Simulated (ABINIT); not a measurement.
# LuAs: phonon calculation (part 1 of 2)

LuAs (Fm-3m, 2 atoms in the cell), computed with Kohn-Sham DFT of a periodic cell, PBEsol, PseudoDojo NC SR PBEsol v0.4.1 standard, no spin polarisation (ABINIT 10.8.3).

The structure derives from a Materials Project entry.

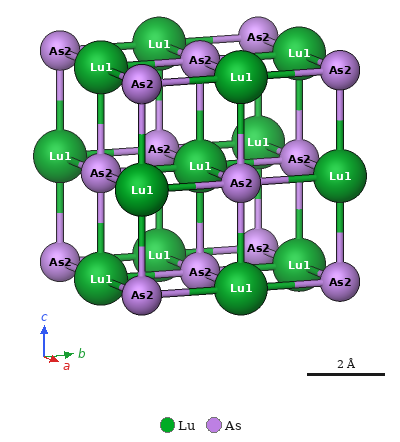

**Figure 1.** The input geometry (ball-and-stick view of the cell 4 times as large as that of the calculation, set on its symmetry axes, seen slightly off an axis; atoms are numbered from 1 in the order of the input). An atom can appear more than once, as a periodic image. Near neighbours in the periodic cell (some may lie outside the picture): Lu has 6 As at 2.80 Å; As has 6 Lu at 2.80 Å.

## Input file
```
# Datasets
ndtset 2

# Pseudopotentials
pp_dirpath "./"
pseudos "Lu.upf, As.upf"

# Structure
acell 7.4948194124 7.4948194124 7.4948194124
rprim
     0.0000000000     0.7071067812     0.7071067812
     0.7071067812     0.0000000000     0.7071067812
     0.7071067812     0.7071067812     0.0000000000
ntypat 2
znucl 71 33
natom 2
typat 1 2
chkprim 0
chksymtnons 0
tolsym 1.0e-6
xred
            1/2            1/2            1/2
            0.0            0.0            0.0

# Plane-wave basis
ecut 1360.569312 eV
ecutsm 0.5

# k points
ngkpt 4 4 4
nshiftk 4
shiftk
     0.5000000000     0.5000000000     0.5000000000
     0.5000000000     0.0000000000     0.0000000000
     0.0000000000     0.5000000000     0.0000000000
     0.0000000000     0.0000000000     0.5000000000

# Exchange and correlation
ixc -116133

# Bands and occupations
nband 28
occopt 3
tsmear 0.05 eV

# SCF cycle
nstep 80

# Output
prteig 0
prtebands 0
prtwf 0
prtden 0
prtpot 0

# Dataset 1: ground state
kptopt1 1
tolvrs1 1.0e-15
prtwf1 1
tolwfr1 1.0e-14
nbdbuf1 4
nline1 6

# Dataset 2: response at q = 0 to atomic displacements
rfphon2 1
rfatpol2 1 2
rfdir2 1 1 1
getwfk2 1
kptopt2 2
nqpt2 1
qpt2 0.0 0.0 0.0
tolvrs2 1.0e-10
```

## File mrgddb.in
```
merged_DDB
LuAs
2
runo_DS1_DDB
runo_DS2_DDB
```

## File anaddb.abi
```
ddb_filepath "merged_DDB"
output_file "anaddb.abo"
outdata_prefix "ana"
asr 1
chneut 0
dipdip 0
dieflag 0
enunit 0
eivec 1
nph1l 1
qph1l 0.0 0.0 0.0 1.0
```

Run on 4 threads of Arm Neoverse V2, 24 GiB of memory available, shared host.

Command:
```bash
mpirun --bind-to none -np 4 abinit run.abi > log 2>&1
mrgddb < mrgddb.in > mrgddb.log 2>&1
anaddb anaddb.abi > anaddb.log 2>&1
```

## Log
```
.Version 10.8.3 of ABINIT
 DATASET    1 : space group Fm -3 m (#225); Bravais cF (face-center cubic)
================================================================================
 Values of the parameters that define the memory need for DATASET  1.
     intxc =       0    ionmov =       0      iscf =       7    lmnmax =       8
     lnmax =       8     mgfft =      48  mpssoang =       4    mqgrid =    3001
     natom =       2  nloc_mem =       1    nspden =       1   nspinor =       1
    nsppol =       1      nsym =      48    n1xccc =    2501    ntypat =       2
    occopt =       3   xclevel =       2
       mpw =        5043          nfft =      110592          nkpt =          10
================================================================================
================================================================================

 DATASET    2 : space group Fm -3 m (#225); Bravais cF (face-center cubic)
================================================================================
 Values of the parameters that define the memory need for DATASET  2 (RF).
     intxc =       0      iscf =       7    lmnmax =       8     lnmax =       8
     mgfft =      48  mpssoang =       4    mqgrid =    3001     natom =       2
  nloc_mem =       1    nspden =       1   nspinor =       1    nsppol =       1
      nsym =      48    n1xccc =    2501    ntypat =       2    occopt =       3
   xclevel =       2
      nfft =      110592          nkpt =         128
================================================================================
================================================================================

--------------------------------------------------------------------------------
------------- Echo of variables that govern the present computation ------------
--------------------------------------------------------------------------------
 -outvars: echo values of preprocessed input variables --------
            acell      7.4948194124E+00  7.4948194124E+00  7.4948194124E+00 Bohr
              amu      1.74967000E+02  7.49215900E+01
          chkprim           0
      chksymtnons           0
             ecut      5.00000000E+01 Hartree
           ecutsm      5.00000000E-01 Hartree
           getwfk1          0
           getwfk2          1
              ixc     -116133
           jdtset        1    2
                       outvar_i_n : Printing only first  50 k-points.
           kptopt1          1
           kptopt2          2
         kptrlatt        4   -4    4     -4    4    4     -4   -4    4
          kptrlen      4.23971010E+01
            natom           2
            nband1         28
            nband2         28
           nbdbuf1          4
           nbdbuf2          2
           ndtset           2
            ngfft          48      48      48
             nkpt1         10
             nkpt2        128
            nline1          6
            nline2          4
             nqpt1          0
             nqpt2          1
            nstep          80
             nsym          48
           ntypat           2
                       prtocc : prtvol=0, do not print more k-points.
           occopt           3
        optdriver1          0
        optdriver2          1
           prtden           0
        prtebands           0
           prteig           0
            prtwf1          1
            prtwf2          0
           rfphon1          0
           rfphon2          1
            rprim      0.0000000000E+00  7.0710678120E-01  7.0710678120E-01
                       7.0710678120E-01  0.0000000000E+00  7.0710678120E-01
                       7.0710678120E-01  7.0710678120E-01  0.0000000000E+00
           shiftk      5.00000000E-01  5.00000000E-01  5.00000000E-01
          spgroup         225
           tolsym      1.00000000E-06
           tolvrs1     1.00000000E-15
           tolvrs2     1.00000000E-10
           tolwfr1     1.00000000E-14
           tolwfr2     0.00000000E+00
           tsmear      1.83746611E-03 Hartree
            typat      1  2
                       outvars : Printing only first  50 k-points.
           xangst      2.8044474581E+00  2.8044474581E+00  2.8044474581E+00
                       0.0000000000E+00  0.0000000000E+00  0.0000000000E+00
            xcart      5.2996376304E+00  5.2996376304E+00  5.2996376304E+00
                       0.0000000000E+00  0.0000000000E+00  0.0000000000E+00
             xred      5.0000000000E-01  5.0000000000E-01  5.0000000000E-01
                       0.0000000000E+00  0.0000000000E+00  0.0000000000E+00
            znucl       71.00000   33.00000

================================================================================

 chkinp: Checking input parameters for consistency, jdtset=   1.

 chkinp: Checking input parameters for consistency, jdtset=   2.

================================================================================
== DATASET  1 ==================================================================

--- !DatasetInfo
iteration_state: {dtset: 1, }
dimensions: {natom: 2, nkpt: 10, mband: 28, nsppol: 1, nspinor: 1, nspden: 1, mpw: 5043, }
cutoff_energies: {ecut:  50.0, pawecutdg:  -1.0, }
electrons: {nelect:   4.00000000E+01, charge:   0.00000000E+00, occopt:   3.00000000E+00, tsmear:   1.83746611E-03, }
meta: {optdriver: 0, ionmov: 0, optcell: 0, iscf: 7, paral_kgb: 0, }
...

 Real(R)+Recip(G) space primitive vectors, cartesian coordinates (Bohr,Bohr^-1):
 R(1)=  0.0000000  5.2996376  5.2996376  G(1)= -0.0943461  0.0943461  0.0943461
 R(2)=  5.2996376  0.0000000  5.2996376  G(2)=  0.0943461 -0.0943461  0.0943461
 R(3)=  5.2996376  5.2996376  0.0000000  G(3)=  0.0943461  0.0943461 -0.0943461
 Unit cell volume ucvol=  2.9769293E+02 bohr^3
 Angles (23,13,12)=  6.00000000E+01  6.00000000E+01  6.00000000E+01 degrees

 getcut: wavevector=  0.0000  0.0000  0.0000  ngfft=  48  48  48
         ecut(hartree)=     50.000   => boxcut(ratio)=   2.01201

--- Pseudopotential description ------------------------------------------------
- pspini: atom type   1  psp file is ./Lu.upf
  71.00000  25.00000  180301                  znucl, zion, pspdat
12 -116133 3 -1 2008                          pspcod,pspxc,lmax,lloc,mmax
     nproj     2     2     2     2

- pspini: atom type   2  psp file is ./As.upf
  33.00000  15.00000  180301                  znucl, zion, pspdat
12 -116133 2 -1 1342                          pspcod,pspxc,lmax,lloc,mmax
     nproj     2     2     2     0

   2.71997108E+03                                ecore*ucvol(ha*bohr**3)
--------------------------------------------------------------------------------

================================================================================

--- !BeginCycle
iteration_state: {dtset: 1, }
solver: {iscf: 7, nstep: 80, nline: 6, wfoptalg: 0, }
tolerances: {tolwfr: 1.00E-14, tolvrs: 1.00E-15, }
...

     iter   Etot(hartree)      deltaE(h)  residm     vres2
 ETOT  1  -343.02068366724    -3.430E+02 3.840E-01 4.123E+04
 ETOT  2  -333.59903799359     9.422E+00 5.587E-02 1.593E+05
 ETOT  3  -351.23699121814    -1.764E+01 5.170E-02 1.008E+04
 ETOT  4  -351.88855481715    -6.516E-01 1.200E-03 5.488E+03
 ETOT  5  -352.27070604148    -3.822E-01 1.069E-03 2.120E+03
 ETOT  6  -352.37893985717    -1.082E-01 2.150E-04 1.127E+03
 ETOT  7  -352.48555725412    -1.066E-01 4.411E-03 1.374E+02
 ETOT  8  -352.47569825283     9.859E-03 2.328E-05 2.160E+02
 ETOT  9  -352.49712977499    -2.143E-02 4.461E-04 1.590E+01
 ETOT 10  -352.49925593714    -2.126E-03 1.381E-04 2.107E-02
 ETOT 11  -352.49925813878    -2.202E-06 6.509E-08 9.060E-04
 ETOT 12  -352.49925821046    -7.168E-08 1.379E-09 2.623E-05
 ETOT 13  -352.49925821325    -2.783E-09 1.220E-10 2.218E-06
 ETOT 14  -352.49925821362    -3.718E-10 4.426E-12 1.103E-07
 ETOT 15  -352.49925821364    -1.768E-11 4.191E-13 4.856E-09
 ETOT 16  -352.49925821365    -1.035E-11 1.875E-14 2.409E-10
 ETOT 17  -352.49925821365    -3.411E-12 9.966E-15 2.856E-11
 ETOT 18  -352.49925821362     2.638E-11 9.975E-15 7.482E-12
 ETOT 19  -352.49925821363    -4.945E-12 9.867E-15 2.044E-12
 ETOT 20  -352.49925821365    -1.751E-11 9.832E-15 7.487E-13
 ETOT 21  -352.49925821363     1.734E-11 9.969E-15 2.085E-13
 ETOT 22  -352.49925821363    -1.705E-13 9.903E-15 4.522E-14
 ETOT 23  -352.49925821366    -3.081E-11 9.891E-15 1.283E-14
 ETOT 24  -352.49925821364     1.955E-11 9.873E-15 2.723E-16

 At SCF step   24  max residual=  9.87E-15 < tolwfr=  1.00E-14 AND vres2   =  2.72E-16 < tolvrs=  1.00E-15 =>converged.

 Cartesian components of stress tensor (hartree/bohr^3)
  sigma(1 1)= -9.49609040E-06  sigma(3 2)=  0.00000000E+00
  sigma(2 2)= -9.49609040E-06  sigma(3 1)=  0.00000000E+00
  sigma(3 3)= -9.49609040E-06  sigma(2 1)=  0.00000000E+00

--- !ResultsGS
iteration_state: {dtset: 1, }
comment   : Summary of ground state results
lattice_vectors:
- [  0.0000000,   5.2996376,   5.2996376, ]
- [  5.2996376,   0.0000000,   5.2996376, ]
- [  5.2996376,   5.2996376,   0.0000000, ]
lattice_lengths: [   7.49482,    7.49482,    7.49482, ]
lattice_angles: [ 60.000,  60.000,  60.000, ] # degrees, (23, 13, 12)
lattice_volume:   2.9769293E+02
convergence: {deltae:  1.955E-11, res2:  2.723E-16, residm:  9.873E-15, diffor: null, }
etotal    :  -3.52499258E+02
entropy   :   0.00000000E+00
fermie    :   3.13565178E-01
cartesian_stress_tensor: # hartree/bohr^3
- [ -9.49609040E-06,   0.00000000E+00,   0.00000000E+00, ]
- [  0.00000000E+00,  -9.49609040E-06,   0.00000000E+00, ]
- [  0.00000000E+00,   0.00000000E+00,  -9.49609040E-06, ]
pressure_GPa:   2.7938E-01
xred      :
- [  5.0000E-01,   5.0000E-01,   5.0000E-01, Lu]
- [  0.0000E+00,   0.0000E+00,   0.0000E+00, As]
cartesian_forces: # hartree/bohr
- [ -0.00000000E+00,  -0.00000000E+00,  -0.00000000E+00, ]
- [ -0.00000000E+00,  -0.00000000E+00,  -0.00000000E+00, ]
force_length_stats: {min:   0.00000000E+00, max:   0.00000000E+00, mean:   0.00000000E+00, }
...

 Integrated electronic density in atomic spheres:
 ------------------------------------------------
 Atom  Sphere_radius  Integrated_density
    1        2.00000         21.51441922
    2        2.00000         12.45980922
================================================================================

 ----iterations are completed or convergence reached----

 Mean square residual over all n,k,spin=   53.313E-16; max=  98.733E-16
 reduced coordinates (array xred) for    2 atoms
       0.500000000000      0.500000000000      0.500000000000
       0.000000000000      0.000000000000      0.000000000000
 rms dE/dt=  0.0000E+00; max dE/dt=  0.0000E+00; dE/dt below (all hartree)
    1       0.000000000000      0.000000000000      0.000000000000
    2       0.000000000000      0.000000000000      0.000000000000

 cartesian coordinates (angstrom) at end:
    1      2.80444745813715     2.80444745813715     2.80444745813715
    2      0.00000000000000     0.00000000000000     0.00000000000000

 cartesian forces (hartree/bohr) at end:
    1     -0.00000000000000    -0.00000000000000    -0.00000000000000
    2     -0.00000000000000    -0.00000000000000    -0.00000000000000
 frms,max,avg= 0.0000000E+00 0.0000000E+00   0.000E+00  0.000E+00  0.000E+00 h/b
```
